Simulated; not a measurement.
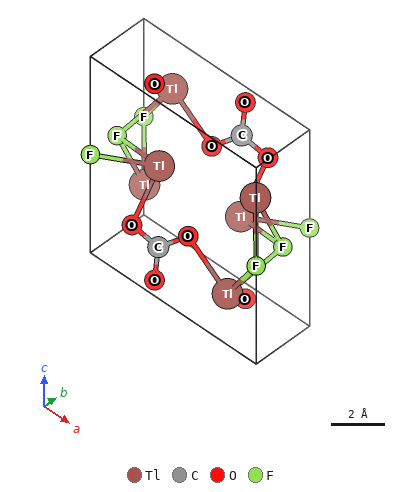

Fig. 1: The input geometry (ball-and-stick view of the cell of the calculation, seen slightly off an axis).

**Field-gradient calculation, with input and output: Tl$_{3}$CO$_{3}$F (part 1 of 2)**

System: Tl$_{3}$CO$_{3}$F (16 atoms in the cell).
Method: DFT, r2SCAN, plane-wave PAW, default files, scalar-relativistic, frozen cores, no spin polarisation.

The structure derives from a Materials Project entry. It belongs to a series of runs on one base structure; here: functional r2SCAN. Figures and captions count atoms from 1; the log counts them from 0 in places.

### What the program printed
```
Tl: output.efg is read without spin–orbit coupling, which moves field gradients at and beside such atoms by some per cent and up to a factor of two; PAW files take it under magnetization.noncollinear and magnetization.spin_orbit
Engine: dft, x86_64-unknown-linux-gnu
Pseudopotentials: kind: paw
Pseudopotential: Tl, paw, valence charge 13, recommended cutoff 500 eV (meta_gga), Tl.paw
Pseudopotential: C, paw, valence charge 4, recommended cutoff 500 eV (meta_gga), C.paw
Pseudopotential: O, paw, valence charge 6, recommended cutoff 500 eV (meta_gga), O.paw
Pseudopotential: F, paw, valence charge 7, recommended cutoff 500 eV (meta_gga), F.paw
Functional definition: r2SCAN
  parameter k0 = 0.174
  parameter k1 = 0.065
  parameter a1 = 4.9479
  exchange = r2scan_x(k0 = k0, k1 = k1, a1 = a1)
  correlation = r2scan_c
Crystal: 16 atoms, lattice volume = 316.013 Å³
Basis set: ecut = 500 eV, 7991 PW (Γ), exchange–correlation on 240×192×240 points (64 copies of the dense FFT grid, shifted against one another)
Bands: 84, of which v1, the nominal top of the filled ones, is band 68 counted from 1 (67 counted from 0)
Symmetry: 4 space group operations
Space group: P21/m (ITA 11), of the structure as read, at distance tolerance 6.8e-5 Å
k-points: 30 of 64
Non-local potential: Tl, projectors of the file, l = 0: 2, l = 1: 2, l = 2: 2, l = 3: 1
Non-local potential: C, projectors of the file, l = 0: 2, l = 1: 2, l = 2: 1
Non-local potential: O, projectors of the file, l = 0: 2, l = 1: 2, l = 2: 1
Non-local potential: F, projectors of the file, l = 0: 2, l = 1: 2, l = 2: 1
PAW form: soft (Blöchl's): semilocal exchange-correlation on the pseudo side does not see the compensation charge
PAW frozen core: Tl, as the file was generated: the input asks for it (`frozen_core: stored`)
PAW frozen core: C, as the file was generated: the input asks for it (`frozen_core: stored`)
PAW frozen core: O, as the file was generated: the input asks for it (`frozen_core: stored`)
PAW frozen core: F, as the file was generated: the input asks for it (`frozen_core: stored`)
PAW one-centre angular grid: Tl, 590 points (default); XC on 160 Gauss nodes
PAW one-centre angular grid: C, 302 points (default); XC on 239 of its mesh's 2573 points in the sphere
PAW one-centre angular grid: O, 302 points (default); XC on 160 Gauss nodes
PAW one-centre angular grid: F, 302 points (default); XC on 160 Gauss nodes
Initial density: superposition of atomic densities (neutral atoms: chi_scale 0, normalization atom), corrected by the library's trained network
Initial wavefunctions: pseudopotential atomic-orbital guess
Functional: x = r2scan, c = r2scan; τ floored in thin density (d = 2e-4 eV/Å³)
SCF iter   1: F=—  HF=-74286.301256 eV  |F-HF|=—  |Δ(HF+E_count)|=         —  Δρ=8.67e-3  dr2=2.08e-1  dr2_τ=9.32e-1  ethr=1.77e-3  ⟨swp⟩=6.4  Hψ=10077  notcnv=0  defer=6
preconditioner: auto → Resta (q_TF=auto, 2.371 Å⁻¹)  ε∞=4.0  [insulator: Δε(μ)=2.974 eV  Ē_g=13.982 eV  σ=0.020 eV  W_gap=1.00  n_scr=70 (ndim 8)  ℏωp=24.4 eV  f_vac=0.056  D(μ)=0.00/eV (n_scr^D=0)  ε∞_Penn≈4.0]
SCF iter   2: F=—  HF=-74286.431842 eV  |F-HF|=—  |Δ(HF+E_count)|=   1.31e-1  Δρ=3.73e-3  dr2=2.06e-2  dr2_τ=5.62e-3  ethr=1.53e-4  ⟨swp⟩=2.1  Hψ=5156  notcnv=0  defer=276
SCF iter   3: F=—  HF=-74286.428171 eV  |F-HF|=—  |Δ(HF+E_count)|=   3.67e-3  Δρ=1.24e-3  dr2=3.61e-3  dr2_τ=3.38e-4  ethr=1.51e-5  ⟨swp⟩=3.0  Hψ=4489  notcnv=0  defer=276
SCF iter   4: F=—  HF=-74286.427588 eV  |F-HF|=—  |Δ(HF+E_count)|=   5.83e-4  Δρ=5.27e-4  dr2=4.69e-4  dr2_τ=7.29e-5  ethr=2.66e-6  ⟨swp⟩=2.0  Hψ=4214  notcnv=0  defer=276
SCF iter   5: F=—  HF=-74286.427588 eV  |F-HF|=—  |Δ(HF+E_count)|=   1.82e-7  Δρ=1.57e-4  dr2=5.21e-5  dr2_τ=1.04e-5  ethr=3.45e-7  ⟨swp⟩=2.0  Hψ=4218  notcnv=0  defer=276
SCF iter   6: F=—  HF=-74286.427366 eV  |F-HF|=—  |Δ(HF+E_count)|=   2.22e-4  Δρ=4.66e-5  dr2=4.66e-6  dr2_τ=6.54e-7  ethr=3.83e-8  ⟨swp⟩=2.0  Hψ=4278  notcnv=0  defer=276
SCF iter   7: F=—  HF=-74286.427370 eV  |F-HF|=—  |Δ(HF+E_count)|=   3.84e-6  Δρ=1.26e-5  dr2=4.86e-7  dr2_τ=4.33e-8  ethr=3.43e-9  ⟨swp⟩=2.0  Hψ=4284  notcnv=0  defer=276
SCF iter   8: F=-74286.427370 eV  HF=-74286.427370 eV  |F-HF|=7.03e-9  |Δ(HF+E_count)|=   7.72e-8  Δρ=2.61e-6  dr2=2.19e-8  dr2_τ=1.57e-9  ethr=7.35e-11  ⟨swp⟩=14.3  Hψ=20334  notcnv=0
SCF 1 converged in 8 iterations: F = -74286.427370 eV  dr2 = 2.19e-8
  greatest PAW one-centre occupation: 0.966 electrons in one spin orbital (limit 2), on the Tl atom at site 5 (counted from 0), in its partial waves of l = 2
SCF converged after 8 iterations
Free energy (F): -74286.427370 eV
Harris-Foulkes:  -74286.427370 eV  (|F-HF|=7.03e-9)
Internal energy: -74286.427370 eV  (E = F + TS)
E sigma→0 (E₀):  -74286.427370 eV
Fermi energy:    5.780142 eV
--- Per-component energies (eV) ---
  E_band       = -513.050351
  E_kinetic    = 3639.856294
  E_local      = -10381.377776  (includes V_loc(G=0)·N_el)
  E_nonlocal   = 2397.036530
  E_hartree    = 3827.703224
  E_xc         = -2002.749114
  E_vxc        = -1937.044411  (∫ρ·V_xc dr)
  E_paw        = -62703.091983  (= ΣΔE_a)
  E_vpaw       = -2028.033412  (= ΣTr[D̂ρ^β])
  E_aug_tail   = 0.008334  (compensation charges beyond the density's cutoff)
  E_vtau       = 141.093169  (kinetic-family band-sum trace: ∫τ·v_τ [+ j·A + Jᵃ·Aᵃ] dr)
  E_ewald      = -9063.812879
  E_smearing   = -0.000000  (= −TS)
  E_closure    = -0.000000  (closes the sum)
  Σ components = -74286.427370   (vs F -74286.427370, Δ=0.00e0)
--- Forces (eV/Å), atoms counted from 1 ---
  atom   1  Tl    -0.07132846     0.00000000    -0.14751094
  atom   2  Tl    -0.15089057     0.00000000    -0.01895625
  atom   3  Tl     0.07132846     0.00000000     0.14751094
  atom   4  Tl     0.15089057     0.00000000     0.01895625
  atom   5  Tl    -0.08376391     0.00000000     0.12824271
  atom   6  Tl     0.08376391     0.00000000    -0.12824271
  atom   7  C      0.00585689     0.00000000    -0.00341555
  atom   8  C     -0.00585689     0.00000000     0.00341555
  atom   9  O     -0.31149417     0.00000000     0.67202477
  atom  10  O      0.75048397     0.00000000    -0.05789040
  atom  11  O     -0.41517883     0.00000000    -0.61008741
  atom  12  O      0.31149417     0.00000000    -0.67202477
  atom  13  O     -0.75048397     0.00000000     0.05789040
  atom  14  O      0.41517883     0.00000000     0.61008741
  atom  15  F      0.00000000    -0.00000000    -0.00000000
  atom  16  F      0.00000000     0.00000000    -0.00000000
  max |Σ_I F_I| component: 1.11e-16 eV/Å
--- Stress (GPa, compression-positive) ---
       -3.483795       0.000000      -0.009979
        0.000000      -1.722594       0.000000
       -0.009981       0.000000      -3.512064
  P = ⅓ Tr σ = -2.9062 GPa (-29.062 kbar)
--- PAW observables at the nuclei: V_zz in 10²¹ V/m², potentials from the cell's mean, atoms counted from 1 ---
  atom   1  Tl V_zz =   -12.921268   η = 0.7808   by run symmetry: allowed
            electrostatic potential = -17130.355788 V   contact ρ = none
  atom   2  Tl V_zz =   -13.478866   η = 0.6627   by run symmetry: allowed
            electrostatic potential = -17130.356705 V   contact ρ = none
  atom   3  Tl V_zz =   -12.921268   η = 0.7808   by run symmetry: allowed
            electrostatic potential = -17130.355788 V   contact ρ = none
  atom   4  Tl V_zz =   -13.478866   η = 0.6627   by run symmetry: allowed
            electrostatic potential = -17130.356705 V   contact ρ = none
  atom   5  Tl V_zz =   -12.089614   η = 0.7741   by run symmetry: allowed
            electrostatic potential = -17130.340537 V   contact ρ = none
  atom   6  Tl V_zz =   -12.089614   η = 0.7741   by run symmetry: allowed
            electrostatic potential = -17130.340537 V   contact ρ = none
  atom   7  C  V_zz =    +3.005088   η = 0.0035   by run symmetry: allowed
            electrostatic potential = -411.134424 V   contact ρ = none
  atom   8  C  V_zz =    +3.005088   η = 0.0035   by run symmetry: allowed
            electrostatic potential = -411.134424 V   contact ρ = none
  atom   9  O  V_zz =   +11.804041   η = 0.7872   by run symmetry: allowed   C_q = -7.3011 MHz
            electrostatic potential = -622.869986 V   contact ρ = none
  atom  10  O  V_zz =   +11.811553   η = 0.7825   by run symmetry: allowed   C_q = -7.3057 MHz
            electrostatic potential = -622.871815 V   contact ρ = none
  atom  11  O  V_zz =   +11.790899   η = 0.7909   by run symmetry: allowed   C_q = -7.2929 MHz
            electrostatic potential = -622.876632 V   contact ρ = none
  atom  12  O  V_zz =   +11.804041   η = 0.7872   by run symmetry: allowed   C_q = -7.3011 MHz
            electrostatic potential = -622.869986 V   contact ρ = none
  atom  13  O  V_zz =   +11.811553   η = 0.7825   by run symmetry: allowed   C_q = -7.3057 MHz
            electrostatic potential = -622.871815 V   contact ρ = none
  atom  14  O  V_zz =   +11.790899   η = 0.7909   by run symmetry: allowed   C_q = -7.2929 MHz
            electrostatic potential = -622.876632 V   contact ρ = none
  atom  15  F  V_zz =    -1.367423   η = 0.0704   by run symmetry: allowed
            electrostatic potential = -740.207731 V   contact ρ = none
  atom  16  F  V_zz =    -1.367423   η = 0.0704   by run symmetry: allowed
            electrostatic potential = -740.207731 V   contact ρ = none
--- Band table (eV; the first three rows and the last of 30) ---
  k-point 0: bands = ["-18.0209", "-18.0020", "-17.9547", "-17.8517", "-14.8334", "-14.8280", "-14.8235", "-14.8170", "-5.5051", "-5.4728", "-5.4705", "-5.4649", "-5.4416", "-5.4305", "-5.4288", "-5.4240", "-5.4192", "-5.3951", "-5.3933", "-5.3902", "-5.3581", "-5.3485", "-5.3447", "-5.3279", "-5.3273", "-5.3176", "-5.3175", "-5.3161", "-5.3130", "-5.3061", "-5.2901", "-5.2861", "-5.2838", "-5.2771", "-5.2718", "-5.2575", "-5.2554", "-5.2541", "-3.4761", "-3.0868", "-1.6022", "-1.5810", "-1.2143", "-1.2067", "-1.1070", "-0.8731", "0.2188", "0.2284", "0.2817", "0.3339", "0.8436", "0.8533", "1.5613", "1.5652", "2.1047", "2.1114", "2.2019", "2.3529", "2.9212", "2.9298", "3.0339", "3.0545", "3.4374", "3.4776", "3.6496", "3.6872", "3.9346", "4.0608", "7.1846", "7.5365", "8.7094", "9.6898", "9.7311", "9.7995", "9.9090", "10.4725", "10.5188", "10.5852", "10.6769", "10.8215", "10.8966", "11.3335", "11.9454", "12.2518"]
  k-point 1: bands = ["-18.0156", "-18.0027", "-17.9580", "-17.8517", "-14.8355", "-14.8307", "-14.8240", "-14.8172", "-5.4955", "-5.4667", "-5.4603", "-5.4448", "-5.4435", "-5.4406", "-5.4345", "-5.4246", "-5.4179", "-5.3998", "-5.3874", "-5.3761", "-5.3721", "-5.3621", "-5.3422", "-5.3357", "-5.3286", "-5.3286", "-5.3165", "-5.3085", "-5.3076", "-5.2927", "-5.2906", "-5.2898", "-5.2822", "-5.2692", "-5.2649", "-5.2515", "-5.2479", "-5.2361", "-3.4183", "-3.1130", "-1.5892", "-1.5119", "-1.2476", "-1.2250", "-1.0746", "-0.8958", "-0.2255", "-0.0854", "0.1753", "0.2787", "0.9842", "1.2347", "1.5501", "1.5824", "1.9756", "2.2019", "2.2313", "2.5620", "2.8811", "2.9165", "3.0122", "3.0622", "3.3049", "3.5114", "3.6374", "3.7414", "4.1218", "4.2072", "7.5062", "7.8983", "8.6542", "9.3091", "9.5326", "9.7419", "9.8179", "10.0367", "10.4182", "10.8164", "11.0055", "11.0293", "11.0594", "11.3065", "11.8070", "12.0292"]
  k-point 2: bands = ["-18.0076", "-18.0055", "-17.9618", "-17.8518", "-14.8374", "-14.8333", "-14.8250", "-14.8172", "-5.4794", "-5.4639", "-5.4469", "-5.4445", "-5.4404", "-5.4392", "-5.4265", "-5.4242", "-5.4176", "-5.4166", "-5.4009", "-5.3917", "-5.3589", "-5.3586", "-5.3402", "-5.3364", "-5.3227", "-5.3187", "-5.3151", "-5.3110", "-5.2978", "-5.2953", "-5.2935", "-5.2926", "-5.2814", "-5.2746", "-5.2557", "-5.2493", "-5.2379", "-5.2168", "-3.3247", "-3.1743", "-1.5660", "-1.4137", "-1.2816", "-1.2640", "-1.0240", "-0.9369", "-0.5096", "-0.2418", "-0.1150", "0.2940", "1.0746", "1.5387", "1.6069", "1.8085", "1.8107", "1.8784", "2.2019", "2.7789", "2.8680", "2.9075", "3.0541", "3.0616", "3.2175", "3.5364", "3.7062", "3.8737", "4.2608", "4.2686", "8.0894", "8.1688", "8.4850", "9.0381", "9.3267", "9.6701", "9.7861", "10.2960", "10.3307", "10.4227", "11.1208", "11.1454", "11.2379", "11.4218", "11.4954", "11.5735"]
  k-point 29: bands = ["-18.0057", "-18.0057", "-17.9078", "-17.9078", "-14.8328", "-14.8328", "-14.8226", "-14.8226", "-5.4745", "-5.4745", "-5.4571", "-5.4571", "-5.4431", "-5.4431", "-5.4109", "-5.4109", "-5.3986", "-5.3986", "-5.3797", "-5.3797", "-5.3577", "-5.3577", "-5.3406", "-5.3406", "-5.3286", "-5.3286", "-5.3109", "-5.3109", "-5.3050", "-5.3050", "-5.2856", "-5.2856", "-5.2756", "-5.2756", "-5.2705", "-5.2705", "-5.2263", "-5.2263", "-3.2512", "-3.2512", "-1.4221", "-1.4221", "-1.3564", "-1.3564", "-1.2295", "-1.2295", "0.0626", "0.0626", "0.1427", "0.1427", "0.5886", "0.5886", "1.8013", "1.8013", "1.9005", "1.9005", "2.3127", "2.3127", "2.9455", "2.9455", "3.3880", "3.3880", "3.6830", "3.6830", "3.9393", "3.9393", "4.3155", "4.3155", "7.8915", "7.8915", "8.6167", "8.6167", "9.4193", "9.4193", "9.8348", "9.8348", "10.6170", "10.6170", "10.8935", "10.8935", "11.4168", "11.4168", "11.8807", "11.8807"]
--- Löwdin populations: 16 sites ---
  site symbol       q [e]
     0     Tl     12.4683
     1     Tl     12.4657
     2     Tl     12.4683
     3     Tl     12.4657
     4     Tl     12.4645
     5     Tl     12.4645
     6      C      3.2921
     7      C      3.2921
     8      O      6.5134
     9      O      6.5141
    10      O      6.5136
    11      O      6.5134
    12      O      6.5141
    13      O      6.5136
    14      F      7.5263
    15      F      7.5263
  spilling = 0.003558 (of n_electrons = 136.000000)
```

### File populations.tsv
```
# site	symbol	l	j	q
# orbitals = lowdin
# n_electrons = 136.000000
# spilling = 0.003558
0	Tl	0_6S	-	1.805072
0	Tl	1_6P	-	0.673322
0	Tl	2_5D	-	9.989871
1	Tl	0_6S	-	1.806897
1	Tl	1_6P	-	0.668879
1	Tl	2_5D	-	9.989966
2	Tl	0_6S	-	1.805072
2	Tl	1_6P	-	0.673322
2	Tl	2_5D	-	9.989871
3	Tl	0_6S	-	1.806897
3	Tl	1_6P	-	0.668879
3	Tl	2_5D	-	9.989966
4	Tl	0_6S	-	1.810473
4	Tl	1_6P	-	0.663871
4	Tl	2_5D	-	9.990189
5	Tl	0_6S	-	1.810473
5	Tl	1_6P	-	0.663871
5	Tl	2_5D	-	9.990189
6	C	0_2S	-	0.827704
6	C	1_2P	-	2.464386
7	C	0_2S	-	0.827704
7	C	1_2P	-	2.464386
8	O	0_2S	-	1.682404
8	O	1_2P	-	4.830954
9	O	0_2S	-	1.682972
9	O	1_2P	-	4.831153
10	O	0_2S	-	1.682765
10	O	1_2P	-	4.830827
11	O	0_2S	-	1.682404
11	O	1_2P	-	4.830954
12	O	0_2S	-	1.682972
12	O	1_2P	-	4.831153
13	O	0_2S	-	1.682765
13	O	1_2P	-	4.830827
14	F	0_2S	-	1.916069
14	F	1_2P	-	5.610272
15	F	0_2S	-	1.916069
15	F	1_2P	-	5.610272
```

The run behind this (16 atoms in its input) took 43 s (wall time) on one thread of AMD EPYC 9R45 (Zen 5), with a peak memory of 1.6 GiB. Command: `dft run input.yaml --threads 1 --pin off --max-ram 3072MiB --backend cpu --events-out ev --progress --plain --runs-dir out`. The host was shared, so the time is rough. The program was a development build.
